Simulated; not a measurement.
# Hf2Mo3: what a guessed cell relaxes into, part 3 of 4

Aim: relax a trial structure of Hf2Mo3 and see where it ends.

DFT PBE, scalar-relativistic, plane waves, PAW. The steps go on from the part before.

**4. Spin check on a coarse mesh**

Contents of input.yaml:

```yaml
crystal:
  lattice:
    - [4.4290939127, 0.0, 0.0]
    - [-2.2145469563, 3.8357078441, 0.0]
    - [0.0, 0.0, 5.8956535559]
  atoms:
    - { symbol: Hf, position: [0.3333333333, 0.6666666667, 0.1551277611] }
    - { symbol: Hf, position: [0.6666666667, 0.3333333333, 0.8448722389] }
    - { symbol: Mo, position: [0.3333333333, 0.6666666667, 0.6127468492], spin: 1.0 }
    - { symbol: Mo, position: [0.6666666667, 0.3333333333, 0.3872531508], spin: 1.0 }
    - { symbol: Mo, position: [0.0, 0.0, 0.0], spin: 1.0 }
basis:
  ecutwfc: 420
kpoints:
  mp_grid: { grid: [6, 6, 4] }
hamiltonian:
  xc: pbe
scf:
  occupations: { method: gaussian, width: 0.1 }
  lower_state_search: "off"
output:
  forces: true
  stress: true
  eigenvalues: true
  populations: true
magnetization:
  spin_polarized: true
```

The run is started by

```console
> dft run input.yaml --threads 1 --pin off --max-ram 2560MiB --backend cpu --events-out ev --progress --plain --runs-dir out
```

Log, shortened:

```text
[...]
SCF converged after 20 iterations
Magnetization: -0.0000 μB (47.0000 up, 47.0000 down)
Absolute magnetization: 0.0000 μB (∫|ρ↑−ρ↓|, with the PAW one-centre terms)
Spin contamination: 0.0000 ħ² per cell (⟨S²⟩ above its minimum at these occupations)
[...]
       -0.000000      -0.011474       0.000000
        0.000000       0.000000       0.012474
  P = ⅓ Tr σ = -0.0035 GPa (-0.035 kbar)
--- Band table (eV; the first three rows and the last of 48) ---
[...]
--- Löwdin populations: 5 sites ---
  site symbol       q [e]    m [muB]
     0     Hf     25.8517    -0.0000
     1     Hf     25.8517    -0.0000
     2     Mo     13.9488    -0.0000
     3     Mo     13.9488    -0.0000
     4     Mo     14.1835     0.0000
  spilling = 0.002294 (of n_electrons = 94.000000)
```

Run time: 72 s. Hardware: 1 thread of Intel Xeon at 2.50GHz (Skylake/Cascade Lake), shared host; peak memory 0.53 GiB.

By site:

| atom | Löwdin electrons |
| --- | --- |
| Hf1 | 25.85 |
| Hf2 | 25.85 |
| Mo3 | 13.95 |
| Mo4 | 13.95 |
| Mo5 | 14.18 |

The Löwdin counts miss 0.22 of the 94 electrons, which the atomic orbitals do not span, so they are no charges.

The same cell is solved with trial moments on Mo. The largest site moment that stays is 0.00 μB and the cell's total 0.00 μB. The workflow keeps spin only above 0.25 μB on a site, so the next run goes without spin.

**5. Full relaxation**

The end of the coarse run is made exact in the group found at a tolerance of 0.06 Å and reduced to its primitive cell.

Contents of input.yaml:

```yaml
crystal:
  lattice:
    - [4.4290939127, 0.0, 0.0]
    - [-2.2145469563, 3.8357078441, 0.0]
    - [0.0, 0.0, 5.8956535559]
  atoms:
    - { symbol: Hf, position: [0.3333333333, 0.6666666667, 0.1551277611] }
    - { symbol: Hf, position: [0.6666666667, 0.3333333333, 0.8448722389] }
    - { symbol: Mo, position: [0.3333333333, 0.6666666667, 0.6127468492] }
    - { symbol: Mo, position: [0.6666666667, 0.3333333333, 0.3872531508] }
    - { symbol: Mo, position: [0.0, 0.0, 0.0] }
basis:
  ecutwfc: 420
kpoints:
  mp_grid: { grid: [12, 12, 6] }
hamiltonian:
  xc: pbe
scf:
  occupations: { method: gaussian, width: 0.1 }
output:
  forces: true
  stress: true
  eigenvalues: true
relax:
  adjacent_minimum: "off"
  f_tol: 0.01
  max_steps: 80
  cell: { stress_tol: 0.05 }
```

The run is started by

```console
> dft run input.yaml --threads 1 --pin off --max-ram 2560MiB --backend cpu --events-out ev --progress --plain --runs-dir out
```

Log:

```text
Warning: RAYON_NUM_THREADS=1 ignored (pool sized by the plan → 1); use --threads N
Engine: dft, x86_64-unknown-linux-gnu
Pseudopotentials: kind: paw
Pseudopotential: Hf, paw, valence charge 26, recommended cutoff 420 eV (normal), Hf.paw
Pseudopotential: Mo, paw, valence charge 14, recommended cutoff 420 eV (normal), Mo.paw
Functional definition: PBE
  parameter kappa = 0.804
  parameter beta = 0.06672455060314922
  exchange = pbe_x(kappa = kappa, mu = beta*pi^2/3)
  correlation = pbe_c(beta = beta)
Crystal: 5 atoms, lattice volume = 100.160 Å³
Basis set: ecut = 420 eV, 1969 PW (Γ), exchange–correlation on 60×60×80 points (8 copies of the dense FFT grid, shifted against one another)
Bands: 57, of which v1, the nominal top of the filled ones, is band 47 counted from 1 (46 counted from 0)
Symmetry: 12 space group operations
Space group: P-3m1 (ITA 164), of the structure as read, at distance tolerance 4.6e-5 Å
k-points: 100 of 864
Non-local potential: Hf, projectors of the file, l = 0: 3, l = 1: 2, l = 2: 2, l = 3: 3
Non-local potential: Mo, projectors of the file, l = 0: 3, l = 1: 2, l = 2: 2, l = 3: 1
PAW form: soft (Blöchl's): semilocal exchange-correlation on the pseudo side does not see the compensation charge
PAW one-centre angular grid: Hf, 590 points (default); XC on 64 Gauss nodes
PAW one-centre angular grid: Mo, 590 points (default); XC on 64 Gauss nodes
Initial density: superposition of atomic densities (neutral atoms: chi_scale 0, normalization atom), corrected by the library's trained network
Initial wavefunctions: pseudopotential atomic-orbital guess
Functional: x = pbe(κ = 0.804, μ = 0.2195149727645171), c = pbe(β = 0.06672455060314922)
SCF iter   1: F=—  HF=-46306.793341 eV  |F-HF|=—  |Δ(HF+E_count)|=         —  Δρ=7.25e-3  dr2=5.82e-2  ethr=1.77e-3  ⟨swp⟩=4.8  Hψ=18020  notcnv=0  defer=6
preconditioner: auto → LDOS  [metal: Δε(μ)=0.013 eV  Ē_g=12.866 eV  σ=0.100 eV  W_gap=0.07  n_scr=34 (ndim 8)  ℏωp=30.1 eV  f_vac=0.011  D(μ)=6.28/eV (n_scr^D=60)  β→1.0]
SCF iter   2: F=—  HF=-46306.789621 eV  |F-HF|=—  |Δ(HF+E_count)|=   3.72e-3  Δρ=4.20e-3  dr2=2.01e-2  ethr=6.20e-5  ⟨swp⟩=2.1  Hψ=11397  notcnv=0  defer=335
SCF iter   3: F=—  HF=-46306.785082 eV  |F-HF|=—  |Δ(HF+E_count)|=   4.54e-3  Δρ=1.02e-3  dr2=1.53e-3  ethr=2.14e-5  ⟨swp⟩=2.0  Hψ=9767  notcnv=0  defer=335
SCF iter   4: F=—  HF=-46306.784764 eV  |F-HF|=—  |Δ(HF+E_count)|=   3.18e-4  Δρ=2.85e-4  dr2=9.23e-5  ethr=1.62e-6  ⟨swp⟩=2.0  Hψ=9175  notcnv=0  defer=335
SCF iter   5: F=—  HF=-46306.784744 eV  |F-HF|=—  |Δ(HF+E_count)|=   2.05e-5  Δρ=7.47e-5  dr2=3.88e-6  ethr=9.82e-8  ⟨swp⟩=2.0  Hψ=8943  notcnv=0  defer=331
SCF iter   6: F=—  HF=-46306.784746 eV  |F-HF|=—  |Δ(HF+E_count)|=   2.49e-6  Δρ=2.20e-5  dr2=4.73e-7  ethr=4.13e-9  ⟨swp⟩=2.0  Hψ=9037  notcnv=0  defer=331
SCF iter   7: F=-46306.784746 eV  HF=-46306.784746 eV  |F-HF|=9.66e-8  |Δ(HF+E_count)|=   6.91e-8  Δρ=9.02e-6  dr2=8.80e-8  ethr=1.06e-10  ⟨swp⟩=9.0  Hψ=24413  notcnv=0
SCF 1 converged in 7 iterations: F = -46306.784746 eV  dr2 = 8.80e-8
relax step   1: F+E_penalty+E_count = -46306.78474612 eV  Δ(F+E_penalty+E_count) = +0.000e0 eV  max|allowed force component| = 8.849e-2 eV/Å  Δτ_max = 0.0000 Å  P = +0.210 GPa  Ω = 100.160 Å³  (7 SCF iters, dr2 threshold 1.00e-7 eV, accepted)
Crystal: 5 atoms, lattice volume = 100.670 Å³
Basis set: ecut = 420 eV, 1993 PW (Γ), exchange–correlation on 60×60×80 points (8 copies of the dense FFT grid, shifted against one another)
Initial density: handed on by an earlier stage of this run
Initial wavefunctions: those handed on with the density
iter 1 solved again at ethr=5.62e-5 eV; its pass at ethr=3.10e-3 eV (dr2=5.29e-2 eV) is discarded
SCF iter   1: F=—  HF=-46306.790159 eV  |F-HF|=—  |Δ(HF+E_count)|=         —  Δρ=3.79e-3  dr2=5.21e-2  ethr=5.62e-5  ⟨swp⟩=1.1  Hψ=19236  notcnv=0
preconditioner: auto → LDOS  [metal: Δε(μ)=0.005 eV  Ē_g=12.847 eV  σ=0.100 eV  W_gap=0.03  n_scr=34 (ndim 8)  ℏωp=30.1 eV  f_vac=0.010  D(μ)=6.23/eV (n_scr^D=60)  β→1.0]
SCF iter   2: F=—  HF=-46306.787576 eV  |F-HF|=—  |Δ(HF+E_count)|=   2.58e-3  Δρ=2.02e-3  dr2=7.54e-3  ethr=5.55e-5  ⟨swp⟩=2.0  Hψ=9843  notcnv=0
preconditioner: auto → Kerker (q_TF=auto, 2.697 Å⁻¹)  [metal: Δε(μ)=0.011 eV  Ē_g=12.859 eV  σ=0.100 eV  W_gap=0.06  n_scr=34 (ndim 8)  ℏωp=30.1 eV  f_vac=0.010  D(μ)=6.19/eV (n_scr^D=60)  β→0.5]
SCF iter   3: F=—  HF=-46306.785885 eV  |F-HF|=—  |Δ(HF+E_count)|=   1.69e-3  Δρ=7.27e-4  dr2=1.26e-3  ethr=8.02e-6  ⟨swp⟩=2.0  Hψ=8993  notcnv=0
SCF iter   4: F=—  HF=-46306.785781 eV  |F-HF|=—  |Δ(HF+E_count)|=   1.04e-4  Δρ=2.57e-4  dr2=3.52e-5  ethr=1.34e-6  ⟨swp⟩=1.9  Hψ=6043  notcnv=0
SCF iter   5: F=—  HF=-46306.785754 eV  |F-HF|=—  |Δ(HF+E_count)|=   2.69e-5  Δρ=5.64e-5  dr2=3.16e-6  ethr=3.75e-8  ⟨swp⟩=2.0  Hψ=10408  notcnv=0
SCF iter   6: F=—  HF=-46306.785752 eV  |F-HF|=—  |Δ(HF+E_count)|=   2.58e-6  Δρ=2.71e-5  dr2=5.32e-7  ethr=5.32e-10  ⟨swp⟩=6.1  Hψ=24654  notcnv=0
SCF iter   7: F=-46306.785752 eV  HF=-46306.785752 eV  |F-HF|=2.90e-9  |Δ(HF+E_count)|=   1.92e-8  Δρ=6.94e-6  dr2=3.66e-8  ethr=5.32e-10  ⟨swp⟩=4.0  Hψ=18821  notcnv=0
SCF 2 converged in 7 iterations: F = -46306.785752 eV  dr2 = 3.66e-8
relax step   2: F+E_penalty+E_count = -46306.78575155 eV  Δ(F+E_penalty+E_count) = -1.005e-3 eV  max|allowed force component| = 1.016e-1 eV/Å  Δτ_max = 0.0139 Å  P = -0.332 GPa  Ω = 100.670 Å³  energy of the carried Pulay correction = -1.463e-4 eV  (7 SCF iters, dr2 threshold 5.00e-7 eV, accepted)
Crystal: 5 atoms, lattice volume = 100.546 Å³
iter 1 solved again at ethr=7.67e-6 eV; its pass at ethr=3.10e-3 eV (dr2=7.21e-3 eV) is discarded
SCF iter   1: F=—  HF=-46306.788068 eV  |F-HF|=—  |Δ(HF+E_count)|=         —  Δρ=1.29e-3  dr2=7.09e-3  ethr=7.67e-6  ⟨swp⟩=2.0  Hψ=23356  notcnv=0
preconditioner: auto → LDOS  [metal: Δε(μ)=0.008 eV  Ē_g=12.855 eV  σ=0.100 eV  W_gap=0.05  n_scr=34 (ndim 8)  ℏωp=30.1 eV  f_vac=0.010  D(μ)=6.07/eV (n_scr^D=60)  β→1.0]
SCF iter   2: F=—  HF=-46306.787626 eV  |F-HF|=—  |Δ(HF+E_count)|=   4.41e-4  Δρ=8.85e-4  dr2=1.32e-3  ethr=7.55e-6  ⟨swp⟩=2.0  Hψ=9022  notcnv=0
SCF iter   3: F=—  HF=-46306.787315 eV  |F-HF|=—  |Δ(HF+E_count)|=   3.11e-4  Δρ=2.04e-4  dr2=8.97e-5  ethr=1.40e-6  ⟨swp⟩=2.0  Hψ=9022  notcnv=0
SCF iter   4: F=—  HF=-46306.787271 eV  |F-HF|=—  |Δ(HF+E_count)|=   4.45e-5  Δρ=5.69e-5  dr2=6.25e-6  ethr=9.54e-8  ⟨swp⟩=2.0  Hψ=8904  notcnv=0
SCF iter   5: F=-46306.787271 eV  HF=-46306.787271 eV  |F-HF|=2.06e-7  |Δ(HF+E_count)|=   4.79e-8  Δρ=1.39e-5  dr2=1.52e-7  ethr=5.32e-10  ⟨swp⟩=3.5  Hψ=24385  notcnv=0
SCF 3 converged in 5 iterations: F = -46306.787271 eV  dr2 = 1.52e-7
relax step   3: F+E_penalty+E_count = -46306.78727065 eV  Δ(F+E_penalty+E_count) = -1.519e-3 eV  max|allowed force component| = 1.905e-2 eV/Å  Δτ_max = 0.0082 Å  P = -0.157 GPa  Ω = 100.546 Å³  energy of the carried Pulay correction = -1.107e-4 eV  (5 SCF iters, dr2 threshold 5.00e-7 eV, accepted)
[... 11 lines left out ...]
relax step   4: F+E_penalty+E_count = -46306.78768015 eV  Δ(F+E_penalty+E_count) = -4.095e-4 eV  max|allowed force component| = 1.267e-2 eV/Å  Δτ_max = 0.0027 Å  P = +0.065 GPa  Ω = 100.376 Å³  energy of the carried Pulay correction = -6.201e-5 eV  (6 SCF iters, dr2 threshold 1.56e-7 eV, accepted)
[... 11 lines left out ...]
relax step   5: F+E_penalty+E_count = -46306.78770843 eV  Δ(F+E_penalty+E_count) = -2.829e-5 eV  max|allowed force component| = 6.946e-3 eV/Å  Δτ_max = 0.0012 Å  P = -0.049 GPa  Ω = 100.449 Å³  energy of the carried Pulay correction = -8.292e-5 eV  (6 SCF iters, dr2 threshold 5.55e-8 eV, accepted)
[... 10 lines left out ...]
relax step   6: F+E_penalty+E_count = -46306.78773475 eV  Δ(F+E_penalty+E_count) = -2.632e-5 eV  max|allowed force component| = 6.687e-4 eV/Å  Δτ_max = 0.0013 Å  P = +0.001 GPa  Ω = 100.425 Å³  energy of the carried Pulay correction = -7.609e-5 eV  (6 SCF iters, dr2 threshold 7.71e-9 eV, accepted)
Initial wavefunctions: pseudopotential atomic-orbital guess (no wavefunctions were taken with the density)
iter 1 solved again at ethr=1.73e-7 eV; its pass at ethr=3.10e-3 eV (dr2=1.63e-4 eV) is discarded
SCF iter   1: F=—  HF=-46306.787841 eV  |F-HF|=—  |Δ(HF+E_count)|=         —  Δρ=6.20e-5  dr2=1.38e-7  ethr=1.73e-7  ⟨swp⟩=3.9  Hψ=32420  notcnv=0
preconditioner: auto → Kerker (q_TF=auto, 2.698 Å⁻¹)  [metal: Δε(μ)=0.004 eV  Ē_g=12.864 eV  σ=0.100 eV  W_gap=0.02  n_scr=34 (ndim 8)  ℏωp=30.1 eV  f_vac=0.010  D(μ)=5.90/eV (n_scr^D=54)]
SCF iter   2: F=—  HF=-46306.787817 eV  |F-HF|=—  |Δ(HF+E_count)|=   2.39e-5  Δρ=3.15e-5  dr2=3.63e-8  ethr=1.47e-10  ⟨swp⟩=2.6  Hψ=10673  notcnv=0
SCF iter   3: F=—  HF=-46306.787821 eV  |F-HF|=—  |Δ(HF+E_count)|=   3.83e-6  Δρ=2.98e-6  dr2=1.38e-9  ethr=3.86e-11  ⟨swp⟩=2.1  Hψ=8539  notcnv=0
SCF iter   4: F=—  HF=-46306.787821 eV  |F-HF|=—  |Δ(HF+E_count)|=   2.58e-8  Δρ=7.79e-7  dr2=6.46e-10  ethr=1.47e-12  ⟨swp⟩=2.0  Hψ=10408  notcnv=0
SCF iter   5: F=—  HF=-46306.787821 eV  |F-HF|=—  |Δ(HF+E_count)|=  2.91e-10  Δρ=3.28e-7  dr2=2.37e-10  ethr=1.00e-12  ⟨swp⟩=2.0  Hψ=10364  notcnv=0
SCF iter   6: F=—  HF=-46306.787821 eV  |F-HF|=—  |Δ(HF+E_count)|=  2.91e-11  Δρ=1.42e-7  dr2=5.01e-11  ethr=1.00e-12  ⟨swp⟩=3.0  Hψ=18417  notcnv=0
SCF iter   7: F=-46306.787821 eV  HF=-46306.787821 eV  |F-HF|=1.46e-11  |Δ(HF+E_count)|=  1.46e-11  Δρ=3.06e-8  dr2=1.53e-12  ethr=1.00e-12  ⟨swp⟩=4.0  Hψ=16393  notcnv=0
SCF 7 converged in 7 iterations: F = -46306.787821 eV  dr2 = 1.53e-12
relax step   7: F+E_penalty+E_count = -46306.78782125 eV  Δ(F+E_penalty+E_count) = -8.650e-5 eV  max|allowed force component| = 6.457e-4 eV/Å  Δτ_max = 0.0000 Å  P = +0.001 GPa  Ω = 100.425 Å³  stress off target by 2.11e-3 GPa  SCF on the basis re-selected at this cell (its energy is not comparable with the rows above)  (7 SCF iters)
basis re-selected at this cell: Δ(F+E_penalty+E_count) = -8.650e-5 eV, ΔP = -0.000 GPa vs the last step (what re-selecting the basis moved, of the pressure what is left beyond the Pulay correction that the steps carried, after the strain that the cell walked since its last selection, with what the two solves' SCF thresholds leave and, on support functions, any second-order correction that the steps lacked; it is no measure of the basis error at this ecutwfc). This SCF's stress stands 2.11e-3 GPa from its target on what of the cell is left free (relax.cell.stress_tol is 5.00e-2 GPa) and its largest allowed force component is 6.46e-4 eV/Å (relax.f_tol is 1.00e-2 eV/Å): within both
SCF converged after 7 iterations
Free energy (F): -46306.787821 eV
Harris-Foulkes:  -46306.787821 eV  (|F-HF|=1.46e-11)
Internal energy: -46306.758319 eV  (E = F + TS)
E sigma→0 (E₀):  -46306.773070 eV
Entropy (-TS):   -0.029503 eV (-5.901 meV/atom)
Fermi energy:    17.812202 eV
--- Per-component energies (eV) ---
  E_band       = -268.046361
  E_kinetic    = 2177.444387
  E_local      = -14864.125190  (includes V_loc(G=0)·N_el)
  E_nonlocal   = -2052.004438
  E_hartree    = 6643.448251
  E_xc         = -1149.679652
  E_vxc        = -1217.899932  (∫ρ·V_xc dr)
  E_paw        = -23464.567578  (= ΣΔE_a)
  E_vpaw       = 2401.642269  (= ΣTr[D̂ρ^β])
  E_aug_tail   = 0.000118  (compensation charges beyond the density's cutoff)
  E_ewald      = -13597.274217
  E_smearing   = -0.029503  (= −TS)
  E_closure    = 0.000000  (closes the sum)
  Σ components = -46306.787821   (vs F -46306.787821, Δ=0.00e0)
--- Forces (eV/Å), atoms counted from 1 ---
  atom   1  Hf    -0.00000000    -0.00000000    -0.00064574
  atom   2  Hf     0.00000000     0.00000000     0.00064574
  atom   3  Mo    -0.00000000     0.00000000     0.00020610
  atom   4  Mo     0.00000000     0.00000000    -0.00020610
  atom   5  Mo    -0.00000000     0.00000000     0.00000000
  max |Σ_I F_I| component: 6.48e-17 eV/Å
--- Stress (GPa, compression-positive) ---
        0.000259      -0.000000      -0.000000
       -0.000000       0.000259      -0.000000
       -0.000000      -0.000000       0.002108
  P = ⅓ Tr σ = 0.0009 GPa (0.009 kbar)
--- Band table (eV; the first three rows and the last of 100) ---
  k-point 0: bands = ["-43.2665", "-43.2008", "-42.7450", "-42.6626", "-42.2308", "-16.9342", "-16.9342", "-16.8858", "-16.7985", "-16.6359", "-16.6359", "-16.4740", "-16.4595", "-16.4595", "-12.0924", "-12.0924", "-12.0703", "-11.8439", "-11.8301", "-11.8301", "6.7982", "6.8049", "6.8049", "6.8064", "6.8067", "6.8090", "6.8090", "6.8106", "6.8203", "6.8203", "6.8219", "6.8241", "6.8258", "6.8258", "11.4678", "14.6031", "14.6031", "14.9808", "15.5636", "15.6291", "15.6291", "15.9931", "16.8358", "16.8358", "17.2306", "17.2306", "17.2376", "17.2376", "18.3993", "18.8794", "19.0629", "19.0629", "21.3968", "21.3968", "22.0393", "22.0393", "23.1935"]
  k-point 1: bands = ["-43.2641", "-43.2031", "-42.7453", "-42.6625", "-42.2308", "-16.9340", "-16.9340", "-16.8850", "-16.7935", "-16.6358", "-16.6358", "-16.4743", "-16.4597", "-16.4597", "-12.0943", "-12.0943", "-12.0710", "-11.8549", "-11.8284", "-11.8284", "6.7983", "6.8050", "6.8050", "6.8055", "6.8064", "6.8088", "6.8088", "6.8100", "6.8200", "6.8200", "6.8222", "6.8241", "6.8255", "6.8255", "11.6308", "14.6944", "14.6944", "14.9204", "15.2487", "15.6987", "15.6987", "16.3143", "16.7292", "16.7292", "16.8529", "16.8529", "17.4436", "17.4436", "18.4929", "18.8083", "19.2373", "19.2373", "21.1875", "21.1875", "22.0518", "22.0518", "23.1169"]
  k-point 2: bands = ["-43.2588", "-43.2082", "-42.7457", "-42.6623", "-42.2308", "-16.9336", "-16.9336", "-16.8830", "-16.7836", "-16.6356", "-16.6356", "-16.4750", "-16.4602", "-16.4602", "-12.0979", "-12.0979", "-12.0714", "-11.8777", "-11.8250", "-11.8250", "6.7986", "6.8036", "6.8054", "6.8054", "6.8064", "6.8084", "6.8084", "6.8085", "6.8195", "6.8195", "6.8228", "6.8240", "6.8250", "6.8250", "12.0679", "14.1066", "14.9399", "14.9399", "15.6870", "15.8614", "15.8614", "16.2055", "16.2055", "16.6617", "16.8207", "16.8207", "17.3545", "17.3545", "18.2052", "18.9149", "19.6856", "19.6856", "20.7577", "20.7577", "22.0229", "22.0229", "22.5976"]
  k-point 99: bands = ["-43.2198", "-43.2198", "-42.7084", "-42.7084", "-42.2518", "-16.9936", "-16.9625", "-16.9625", "-16.6578", "-16.6578", "-16.5956", "-16.4950", "-16.4643", "-16.4643", "-12.1285", "-12.0550", "-12.0550", "-11.8385", "-11.8385", "-11.8286", "6.7903", "6.7903", "6.7920", "6.7949", "6.7949", "6.8048", "6.8118", "6.8118", "6.8245", "6.8245", "6.8253", "6.8255", "6.8255", "6.8290", "14.8003", "14.8003", "15.5083", "15.5083", "15.7155", "15.8263", "16.0177", "16.1996", "16.1996", "16.8748", "16.9050", "16.9050", "17.6138", "17.8207", "17.8207", "18.0976", "19.0168", "19.0168", "19.9801", "20.8566", "20.8566", "21.0520", "21.5622"]
--- Relaxed structure (6 steps of the walk, 6 accepted, 1 SCFs on fresh bases) ---
  F+E_penalty+E_count = -46306.78782125 eV   max|allowed force component| = 6.457e-4 eV/Å   (the final SCF, on the basis selected at the relaxed cell)
  cell:  # Å, volume = 100.4249 Å³
    - [4.407215921642647, -2.8724940958164844e-11, 8.193484621814499e-30]
    - [-2.2036079607964476, 3.8167609481201437, 1.0914098247917742e-18]
    - [2.184938442172521e-29, 1.677545442977768e-18, 5.970105735963917]
  atoms:
    - { symbol: Hf, position: [0.3333333333333334, 0.6666666666666666, 0.154722743735919] }
    - { symbol: Hf, position: [0.6666666666666667, 0.33333333333333326, 0.8452772562640808] }
    - { symbol: Mo, position: [0.3333333333333334, 0.6666666666666666, 0.610913765779983] }
    - { symbol: Mo, position: [0.6666666666666667, 0.33333333333333326, 0.389086234220017] }
    - { symbol: Mo, position: [2.817919132635038e-35, 2.881876268796186e-35, 1.176950755012261e-19] }
```

Run time: 7 min. Hardware: 1 thread of Intel Xeon at 2.50GHz (Skylake/Cascade Lake), shared host; peak memory 0.7 GiB.

Relaxation path:

| step | E - E(step 1) (eV/cell) | largest force component (eV/Å) | pressure (GPa) | volume (Å³) |
| --- | --- | --- | --- | --- |
| 1 | 0.0000 | 0.0885 | 0.21 | 100.16 |
| 2 | -0.0010 | 0.1016 | -0.33 | 100.67 |
| 3 | -0.0025 | 0.0191 | -0.16 | 100.55 |
| 4 | -0.0029 | 0.0127 | 0.06 | 100.38 |
| 5 | -0.0030 | 0.0069 | -0.05 | 100.45 |
| 6 | -0.0030 | 0.0007 | 0.00 | 100.42 |
| 7 | -0.0031 | 0.0006 | 0.00 | 100.42 |

Step 1 is the start. Step 7 repeats the geometry before it on a plane-wave basis chosen anew for that cell, so its energy need not be comparable with the rows above.

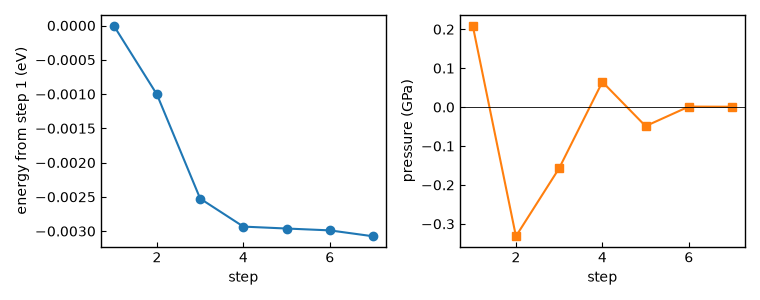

Energy and pressure along the relaxation.

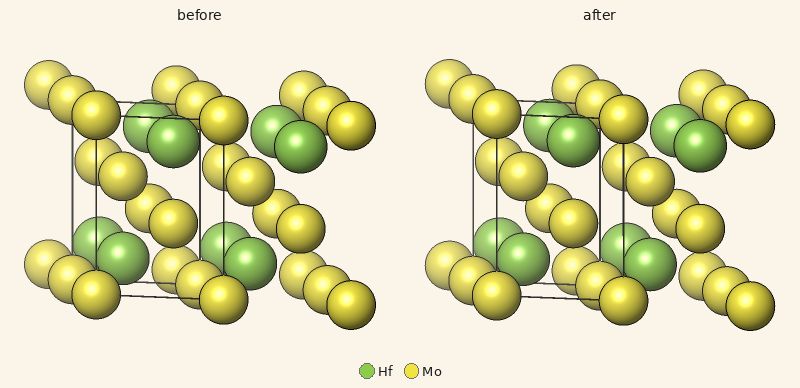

The structure before (left) and after (right) the relaxation, drawn at the same scale. The change is too small to see at this scale.

|  | before | after | change |
| --- | --- | --- | --- |
| a (Å) | 4.429 | 4.407 | -0.5 % |
| b (Å) | 4.429 | 4.407 | -0.5 % |
| c (Å) | 5.896 | 5.970 | +1.3 % |
| volume (Å³/atom) | 20.03 | 20.08 | +0.3 % |
| shortest distance (Å) | 2.698 | 2.707 | +0.3 % |
| space group (0.01 Å) | P-3m1 | P-3m1 | same |

The run keeps the 12 symmetry operations of the start, so it could not have lowered the symmetry.

[end of part 3 of 4]
